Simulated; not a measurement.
## Field-gradient calculation of Al16O23 (charge +2) (part 1 of 2)

- system: Al16O23 (defect cell, 39 atoms in the cell, total charge +2)
- method: DFT, PBE, plane waves, PAW, no spin polarisation

The structure derives from an entry of the Crystallography Open Database. Figures and captions count atoms from 1; the log counts them from 0 in places.

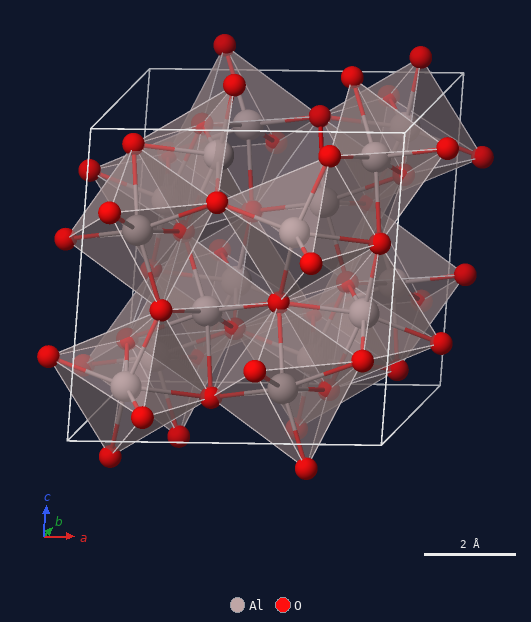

**Figure 1.** The structure as given in the input (polyhedral view of the cell of the calculation, seen at an oblique angle; polyhedra are completed across the faces of the cell).

## Input
```yaml
crystal:
  lattice:
    - [-4.7605, -2.7484759565, 4.3318666667]
    - [4.7605, -2.7484759565, 4.3318666667]
    - [0.0, 5.4969519129, 4.3318666667]
  atoms:
    - { symbol: Al, position: [0.35216, 0.35216, 0.35216] }
    - { symbol: Al, position: [0.85216, 0.85216, 0.35216] }
    - { symbol: Al, position: [0.85216, 0.35216, 0.85216] }
    - { symbol: Al, position: [0.35216, 0.85216, 0.85216] }
    - { symbol: Al, position: [0.14784, 0.14784, 0.14784] }
    - { symbol: Al, position: [0.64784, 0.64784, 0.14784] }
    - { symbol: Al, position: [0.64784, 0.14784, 0.64784] }
    - { symbol: Al, position: [0.14784, 0.64784, 0.64784] }
    - { symbol: Al, position: [0.64784, 0.64784, 0.64784] }
    - { symbol: Al, position: [0.14784, 0.14784, 0.64784] }
    - { symbol: Al, position: [0.14784, 0.64784, 0.14784] }
    - { symbol: Al, position: [0.64784, 0.14784, 0.14784] }
    - { symbol: Al, position: [0.85216, 0.85216, 0.85216] }
    - { symbol: Al, position: [0.35216, 0.35216, 0.85216] }
    - { symbol: Al, position: [0.35216, 0.85216, 0.35216] }
    - { symbol: Al, position: [0.85216, 0.35216, 0.35216] }
    - { symbol: O, position: [0.09666, 0.90334, 0.75] }
    - { symbol: O, position: [0.09666, 0.40334, 0.25] }
    - { symbol: O, position: [0.59666, 0.90334, 0.25] }
    - { symbol: O, position: [0.75, 0.59666, 0.40334] }
    - { symbol: O, position: [0.25, 0.09666, 0.40334] }
    - { symbol: O, position: [0.25, 0.59666, 0.90334] }
    - { symbol: O, position: [0.75, 0.09666, 0.90334] }
    - { symbol: O, position: [0.40334, 0.75, 0.59666] }
    - { symbol: O, position: [0.90334, 0.25, 0.59666] }
    - { symbol: O, position: [0.90334, 0.75, 0.09666] }
    - { symbol: O, position: [0.40334, 0.25, 0.09666] }
    - { symbol: O, position: [0.40334, 0.59666, 0.25] }
    - { symbol: O, position: [0.90334, 0.09666, 0.25] }
    - { symbol: O, position: [0.90334, 0.59666, 0.75] }
    - { symbol: O, position: [0.40334, 0.09666, 0.75] }
    - { symbol: O, position: [0.25, 0.40334, 0.59666] }
    - { symbol: O, position: [0.75, 0.90334, 0.59666] }
    - { symbol: O, position: [0.75, 0.40334, 0.09666] }
    - { symbol: O, position: [0.25, 0.90334, 0.09666] }
    - { symbol: O, position: [0.59666, 0.25, 0.40334] }
    - { symbol: O, position: [0.09666, 0.75, 0.40334] }
    - { symbol: O, position: [0.09666, 0.25, 0.90334] }
    - { symbol: O, position: [0.59666, 0.75, 0.90334] }
  symmetry: { detect: false }
total_charge: 2
kpoints:
  mp_grid: { grid: [3, 3, 3] }
scf:
  occupations: { method: fermi_dirac, width: 0.01 }
  mixing: { preconditioner: ldos }
hamiltonian:
  xc: pbe
  pseudopotentials: { kind: paw }
output:
  forces: true
  stress: true
  populations: true
  efg:
    quadrupole_moments_barn: { Al: 0.1466, O: -0.02558 }
    contact_densities: true
```

Command:
```bash
dft run input.yaml --threads 1 --pin off --max-ram 3072MiB --backend cpu --events-out ev --progress --plain --runs-dir out
```

## Log
```
Engine: dft, aarch64-unknown-linux-gnu
Pseudopotentials: kind: paw
Pseudopotential: Al, paw, valence charge 3, recommended cutoff 420 eV (normal), Al.paw
Pseudopotential: O, paw, valence charge 6, recommended cutoff 420 eV (normal), O.paw
Functional definition: PBE
  parameter kappa = 0.804
  parameter beta = 0.06672455060314922
  exchange = pbe_x(kappa = kappa, mu = beta*pi^2/3)
  correlation = pbe_c(beta = beta)
Crystal: 39 atoms, lattice volume = 340.072 Å³
Basis set: ecut = 420 eV, 6681 PW (Γ), exchange–correlation on 96×96×96 points (8 copies of the dense FFT grid, shifted against one another)
Bands: 131, of which v1, the nominal top of the filled ones, is band 92 counted from 1 (91 counted from 0)
Symmetry: 1 space group operations
k-points: 14 of 27 (time reversal used)
Non-local potential: Al, projectors of the file, l = 0: 2, l = 1: 2, l = 2: 1
Non-local potential: O, projectors of the file, l = 0: 2, l = 1: 2, l = 2: 1
PAW form: soft (Blöchl's): semilocal exchange-correlation on the pseudo side does not see the compensation charge
PAW one-centre angular grid: Al, 110 points (default); XC on 64 Gauss nodes
PAW one-centre angular grid: O, 110 points (default); XC on 64 Gauss nodes
Initial density: superposition of atomic densities (neutral atoms scaled as one to the charged cell's electrons: chi_scale 0, normalization atom), corrected by the library's trained network
Initial wavefunctions: pseudopotential atomic-orbital guess
Functional: x = pbe(κ = 0.804, μ = 0.2195149727645171), c = pbe(β = 0.06672455060314922)
SCF iter   1: F=—  HF=-21728.207541 eV  |F-HF|=—  |Δ(HF+E_count)|=         —  Δρ=3.41e-2  dr2=9.57e0  ethr=1.77e-3  ⟨swp⟩=7.1  Hψ=8675  notcnv=0  defer=152
SCF iter   2: F=—  HF=-21739.644410 eV  |F-HF|=—  |Δ(HF+E_count)|=    1.14e1  Δρ=9.08e-2  dr2=7.13e1  ethr=1.77e-3  ⟨swp⟩=4.0  Hψ=4339  notcnv=0  defer=490  recentre
SCF iter   3: F=—  HF=-21725.428151 eV  |F-HF|=—  |Δ(HF+E_count)|=    1.42e1  Δρ=1.18e-2  dr2=1.47e0  ethr=1.77e-3  ⟨swp⟩=4.0  Hψ=3575  notcnv=0  defer=476
SCF iter   4: F=—  HF=-21725.087381 eV  |F-HF|=—  |Δ(HF+E_count)|=   3.41e-1  Δρ=1.11e-2  dr2=3.64e-1  ethr=8.00e-4  ⟨swp⟩=4.0  Hψ=3449  notcnv=0  defer=487
SCF iter   5: F=—  HF=-21724.991521 eV  |F-HF|=—  |Δ(HF+E_count)|=   9.59e-2  Δρ=2.21e-3  dr2=1.88e-2  ethr=1.98e-4  ⟨swp⟩=2.4  Hψ=2645  notcnv=0  defer=487
SCF iter   6: F=—  HF=-21724.989342 eV  |F-HF|=—  |Δ(HF+E_count)|=   2.18e-3  Δρ=1.26e-3  dr2=1.28e-2  ethr=1.02e-5  ⟨swp⟩=2.6  Hψ=2499  notcnv=0  defer=487
SCF iter   7: F=—  HF=-21724.986569 eV  |F-HF|=—  |Δ(HF+E_count)|=   2.77e-3  Δρ=5.97e-4  dr2=2.67e-3  ethr=6.97e-6  ⟨swp⟩=3.0  Hψ=2371  notcnv=0  defer=487
SCF iter   8: F=—  HF=-21724.985924 eV  |F-HF|=—  |Δ(HF+E_count)|=   6.45e-4  Δρ=2.32e-4  dr2=2.67e-4  ethr=1.45e-6  ⟨swp⟩=2.0  Hψ=2397  notcnv=0  defer=487
SCF iter   9: F=—  HF=-21724.985867 eV  |F-HF|=—  |Δ(HF+E_count)|=   5.75e-5  Δρ=6.73e-5  dr2=3.10e-5  ethr=1.45e-7  ⟨swp⟩=2.1  Hψ=2606  notcnv=0  defer=487
SCF iter  10: F=—  HF=-21724.985987 eV  |F-HF|=—  |Δ(HF+E_count)|=   1.21e-4  Δρ=2.26e-5  dr2=2.01e-6  ethr=1.68e-8  ⟨swp⟩=2.1  Hψ=2669  notcnv=0  defer=487
SCF iter  11: F=—  HF=-21724.985987 eV  |F-HF|=—  |Δ(HF+E_count)|=   3.23e-7  Δρ=8.24e-6  dr2=2.67e-7  ethr=1.09e-9  ⟨swp⟩=2.0  Hψ=2175  notcnv=0  defer=487
SCF iter  12: F=-21724.985987 eV  HF=-21724.985987 eV  |F-HF|=2.98e-8  |Δ(HF+E_count)|=   5.14e-8  Δρ=3.06e-6  dr2=3.70e-8  ethr=5.43e-11  ⟨swp⟩=18.4  Hψ=12900  notcnv=0
SCF 1 converged in 12 iterations: F = -21724.985987 eV  dr2 = 3.70e-8
  greatest PAW one-centre occupation: 0.861 electrons in one spin orbital (limit 2), on the O atom at site 24 (counted from 0), in its partial waves of l = 0
```

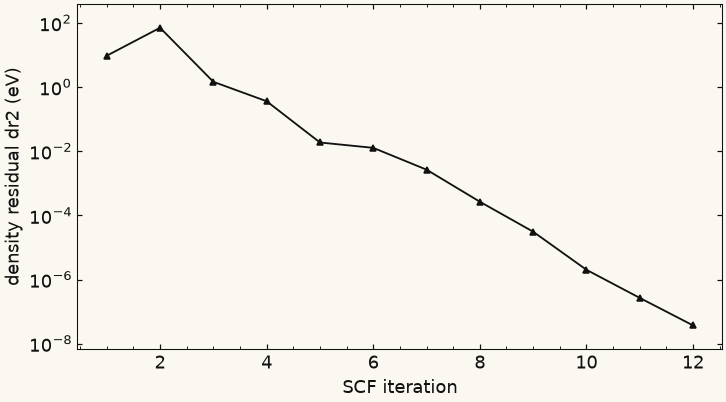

**Figure 2.** Convergence of the self-consistent field: density residual dr2 against the SCF iteration. The residual comes down, with one marked jump up, by a factor of about 7, at step 2.

```
SCF converged after 12 iterations
Free energy (F): -21724.985987 eV
Harris-Foulkes:  -21724.985987 eV  (|F-HF|=2.98e-8)
Internal energy: -21724.985987 eV  (E = F + TS)
E sigma→0 (E₀):  -21724.985987 eV
Fermi energy:    7.936421 eV
--- Per-component energies (eV) ---
  E_band       = 224.171739
  E_kinetic    = 4516.531042
  E_local      = -7962.565608  (includes V_loc(G=0)·N_el)
  E_nonlocal   = 1245.307072
  E_hartree    = 2991.105831
  E_xc         = -2357.870468
  E_vxc        = -2664.465455  (∫ρ·V_xc dr)
  E_paw        = -11124.457037  (= ΣΔE_a)
  E_vpaw       = -892.909148  (= ΣTr[D̂ρ^β])
  E_aug_tail   = 0.057761  (compensation charges beyond the density's cutoff)
  E_ewald      = -9033.094579
  E_smearing   = -0.000000  (= −TS)
  E_closure    = 0.000000  (closes the sum)
  E_deformation_potential = 36.843285  (in the stress; not in F)
  Σ components = -21724.985987   (vs F -21724.985987, Δ=0.00e0)
--- Forces (eV/Å), atoms counted from 1 ---
  atom   1  Al     0.46197804    -0.36811685    -0.38980717
  atom   2  Al     0.02971007    -0.34166080     0.29462911
  atom   3  Al    -3.11890994     0.20491098     2.94498598
  atom   4  Al     0.34971756     0.79946258    -0.02148397
  atom   5  Al     0.02971003     0.34166108    -0.29462886
  atom   6  Al     0.46197765     0.36811684     0.38980695
  atom   7  Al    -3.11891008    -0.20491116    -2.94498633
  atom   8  Al     0.34971751    -0.79946305     0.02148412
  atom   9  Al     2.06416506    -3.06610509     1.76283511
  atom  10  Al    -0.42139229     0.20542770    -0.18415295
  atom  11  Al     0.12697137     0.37266127     0.48456967
  atom  12  Al    -0.50604495     0.68890970     0.05172294
  atom  13  Al    -0.42139390    -0.20542778     0.18415176
  atom  14  Al     2.06416443     3.06610511    -1.76283506
  atom  15  Al     0.12697117    -0.37266077    -0.48456966
  atom  16  Al    -0.50604586    -0.68890876    -0.05172222
  atom  17  O     -0.11313872     0.00000008     0.00000010
  atom  18  O     -0.03429426     0.16384095    -0.02868167
  atom  19  O     -0.03429405    -0.16384093     0.02868145
  atom  20  O     -0.30043518     1.06598942    -0.13479705
  atom  21  O      0.17011635     0.03708537     0.35167840
  atom  22  O     -0.85832684    -0.65829452    -0.28159589
  atom  23  O      2.07859313    -1.05172252     0.17744240
  atom  24  O     -0.85832701     0.65829459     0.28159596
  atom  25  O      2.07859149     1.05172151    -0.17744152
  atom  26  O      0.17011630    -0.03708559    -0.35167834
  atom  27  O     -0.30043505    -1.06598942     0.13479669
  atom  28  O     -0.25513946    -0.00000016     0.00000002
  atom  29  O      0.44623833    -0.00000015     0.00000005
  atom  30  O      0.29083224     1.23530979    -1.51911211
  atom  31  O      0.29083238    -1.23530940     1.51911177
  atom  32  O     -0.73071969     0.07880225     1.02750391
  atom  33  O      0.09822308     0.39722476     0.17855605
  atom  34  O      0.35289578    -0.86171580    -1.26426239
  atom  35  O     -0.09205459    -0.23885099    -0.05636538
  atom  36  O      0.35289554     0.86171603     1.26426285
  atom  37  O     -0.09205468     0.23885049     0.05636535
  atom  38  O      0.09822283    -0.39722497    -0.17855612
  atom  39  O     -0.73071953    -0.07880208    -1.02750387
  max |Σ_I F_I| component: 4.24e-6 eV/Å
--- Stress (GPa, compression-positive) ---
       12.558902       0.000000       0.000003
        0.000000      11.612197      -0.541692
        0.000003      -0.541719      10.820317
  P = ⅓ Tr σ = 11.6638 GPa (116.638 kbar)
--- PAW observables at the nuclei: V_zz in 10²¹ V/m², potentials from the cell's mean, atoms counted from 1 ---
  atom   1  Al V_zz =    +0.683235   η = 0.7903   by run symmetry: not_imposed   C_q = +2.4219 MHz
            electrostatic potential = -1231.648750 V   contact ρ = 10078.250672 e/Å³
  atom   2  Al V_zz =    +0.663057   η = 0.4607   by run symmetry: not_imposed   C_q = +2.3504 MHz
            electrostatic potential = -1231.888355 V   contact ρ = 10078.222717 e/Å³
  atom   3  Al V_zz =    +2.292094   η = 0.2026   by run symmetry: not_imposed   C_q = +8.1250 MHz
            electrostatic potential = -1230.644664 V   contact ρ = 10079.274088 e/Å³
  atom   4  Al V_zz =    +0.744587   η = 0.9071   by run symmetry: not_imposed   C_q = +2.6394 MHz
            electrostatic potential = -1231.454399 V   contact ρ = 10078.258369 e/Å³
  atom   5  Al V_zz =    +0.663057   η = 0.4607   by run symmetry: not_imposed   C_q = +2.3504 MHz
            electrostatic potential = -1231.888356 V   contact ρ = 10078.222717 e/Å³
  atom   6  Al V_zz =    +0.683235   η = 0.7903   by run symmetry: not_imposed   C_q = +2.4219 MHz
            electrostatic potential = -1231.648749 V   contact ρ = 10078.250672 e/Å³
  atom   7  Al V_zz =    +2.292094   η = 0.2026   by run symmetry: not_imposed   C_q = +8.1250 MHz
            electrostatic potential = -1230.644665 V   contact ρ = 10079.274088 e/Å³
  atom   8  Al V_zz =    +0.744587   η = 0.9071   by run symmetry: not_imposed   C_q = +2.6394 MHz
            electrostatic potential = -1231.454398 V   contact ρ = 10078.258369 e/Å³
  atom   9  Al V_zz =    +4.263436   η = 0.1736   by run symmetry: not_imposed   C_q = +15.1129 MHz
            electrostatic potential = -1230.283925 V   contact ρ = 10079.679203 e/Å³
  atom  10  Al V_zz =    +1.004911   η = 0.7548   by run symmetry: not_imposed   C_q = +3.5622 MHz
            electrostatic potential = -1231.375895 V   contact ρ = 10078.232237 e/Å³
  atom  11  Al V_zz =    +0.578654   η = 0.5095   by run symmetry: not_imposed   C_q = +2.0512 MHz
            electrostatic potential = -1231.896004 V   contact ρ = 10078.200637 e/Å³
  atom  12  Al V_zz =    +0.884688   η = 0.4806   by run symmetry: not_imposed   C_q = +3.1360 MHz
            electrostatic potential = -1231.479140 V   contact ρ = 10078.248112 e/Å³
  atom  13  Al V_zz =    +1.004911   η = 0.7548   by run symmetry: not_imposed   C_q = +3.5622 MHz
            electrostatic potential = -1231.375893 V   contact ρ = 10078.232237 e/Å³
  atom  14  Al V_zz =    +4.263436   η = 0.1736   by run symmetry: not_imposed   C_q = +15.1129 MHz
            electrostatic potential = -1230.283926 V   contact ρ = 10079.679203 e/Å³
  atom  15  Al V_zz =    +0.578655   η = 0.5095   by run symmetry: not_imposed   C_q = +2.0512 MHz
            electrostatic potential = -1231.896004 V   contact ρ = 10078.200637 e/Å³
  atom  16  Al V_zz =    +0.884688   η = 0.4806   by run symmetry: not_imposed   C_q = +3.1360 MHz
            electrostatic potential = -1231.479142 V   contact ρ = 10078.248111 e/Å³
  atom  17  O  V_zz =    -4.723425   η = 0.5070   by run symmetry: not_imposed   C_q = +2.9215 MHz
            electrostatic potential = -625.384305 V   contact ρ = 2154.410095 e/Å³
  atom  18  O  V_zz =    -3.457026   η = 0.5111   by run symmetry: not_imposed   C_q = +2.1382 MHz
            electrostatic potential = -625.660701 V   contact ρ = 2154.393261 e/Å³
  atom  19  O  V_zz =    -3.457026   η = 0.5111   by run symmetry: not_imposed   C_q = +2.1382 MHz
            electrostatic potential = -625.660700 V   contact ρ = 2154.393260 e/Å³
  atom  20  O  V_zz =    -5.006111   η = 0.5853   by run symmetry: not_imposed   C_q = +3.0964 MHz
            electrostatic potential = -625.092797 V   contact ρ = 2154.796128 e/Å³
  atom  21  O  V_zz =    -3.787451   η = 0.4408   by run symmetry: not_imposed   C_q = +2.3426 MHz
            electrostatic potential = -625.532478 V   contact ρ = 2154.448524 e/Å³
  atom  22  O  V_zz =    +3.488393   η = 0.7135   by run symmetry: not_imposed   C_q = -2.1576 MHz
            electrostatic potential = -625.033956 V   contact ρ = 2154.891770 e/Å³
  atom  23  O  V_zz =    +6.134125   η = 0.9562   by run symmetry: not_imposed   C_q = -3.7941 MHz
            electrostatic potential = -624.444045 V   contact ρ = 2155.215302 e/Å³
  atom  24  O  V_zz =    +3.488392   η = 0.7135   by run symmetry: not_imposed   C_q = -2.1576 MHz
            electrostatic potential = -625.033957 V   contact ρ = 2154.891771 e/Å³
  atom  25  O  V_zz =    +6.134117   η = 0.9562   by run symmetry: not_imposed   C_q = -3.7941 MHz
            electrostatic potential = -624.444077 V   contact ρ = 2155.215309 e/Å³
  atom  26  O  V_zz =    -3.787451   η = 0.4408   by run symmetry: not_imposed   C_q = +2.3426 MHz
            electrostatic potential = -625.532477 V   contact ρ = 2154.448525 e/Å³
  atom  27  O  V_zz =    -5.006110   η = 0.5853   by run symmetry: not_imposed   C_q = +3.0964 MHz
            electrostatic potential = -625.092801 V   contact ρ = 2154.796129 e/Å³
  atom  28  O  V_zz =    -3.421507   η = 0.5603   by run symmetry: not_imposed   C_q = +2.1163 MHz
            electrostatic potential = -625.707100 V   contact ρ = 2154.351116 e/Å³
  atom  29  O  V_zz =    -3.447568   η = 0.3685   by run symmetry: not_imposed   C_q = +2.1324 MHz
            electrostatic potential = -625.669633 V   contact ρ = 2154.388241 e/Å³
  atom  30  O  V_zz =    +7.505271   η = 0.6544   by run symmetry: not_imposed   C_q = -4.6422 MHz
            electrostatic potential = -624.586140 V   contact ρ = 2155.100626 e/Å³
  atom  31  O  V_zz =    +7.505268   η = 0.6544   by run symmetry: not_imposed   C_q = -4.6422 MHz
            electrostatic potential = -624.586148 V   contact ρ = 2155.100627 e/Å³
  atom  32  O  V_zz =    +2.445438   η = 0.8841   by run symmetry: not_imposed   C_q = -1.5126 MHz
```

Timing: the run behind this (39 atoms in its input) needed 3.7 min of wall time on one thread of Arm Neoverse N1. The host was shared with other jobs. The program was a development build.
